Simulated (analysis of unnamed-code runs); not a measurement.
# Potential alignment for Se_Cl in Li₂ZnCl₄, charge −1

Se on a Cl site in Li₂ZnCl₄ (Fd3̄m), in a supercell of 56 atoms by PBEsol in Quantum ESPRESSO. The plot shows how the electrostatic potential at each atom differs from that in the perfect host once the defect carries the charge −1, beside the potential of a point charge in the host's dielectric, repeated with the cell.

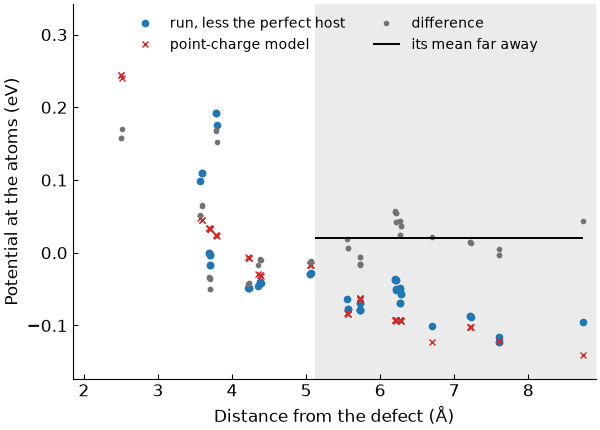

Near the defect the model needn't fit, since the charge is spread out and the atoms there have moved; far away the two should differ by a constant alone. The shaded range begins at 5.1 Å, the radius of the largest sphere that fits into the cell around the defect. Over the 29 atoms there the difference averages 0.020 eV, with a spread of 0.024 eV. The correction to the formation energy is the model's energy plus the charge times that shift: 0.248 + (−1) × (0.020) = 0.228 eV. The marks of four atoms near the defect lie partly outside the plot.

Values given without a source come from calculations.

Measured cost of this study's runs, whether or not they are used above, on shared hosts:

| program | run | level | formula | atoms | charge | k-mesh | cutoff | hardware | wall time |
| --- | --- | --- | --- | --- | --- | --- | --- | --- | --- |
| unnamed code | cell relaxation | PBEsol | Se | 3 | 0 | 6×6×5 | 420 eV | 2 threads of Arm Neoverse V1 | 20 s |
| unnamed code | relaxation of atoms | PBEsol | Li16Zn8SeCl31 | 56 | -1 | 1×1×1 | 420 eV | 2 threads of Arm Neoverse V1 | 2.4 min |
| unnamed code | relaxation of atoms | PBEsol, spin-polarised | Li16Zn8SeCl31 | 56 | 0 | 1×1×1 | 420 eV | 2 threads of Arm Neoverse V1 | 8.6 min |
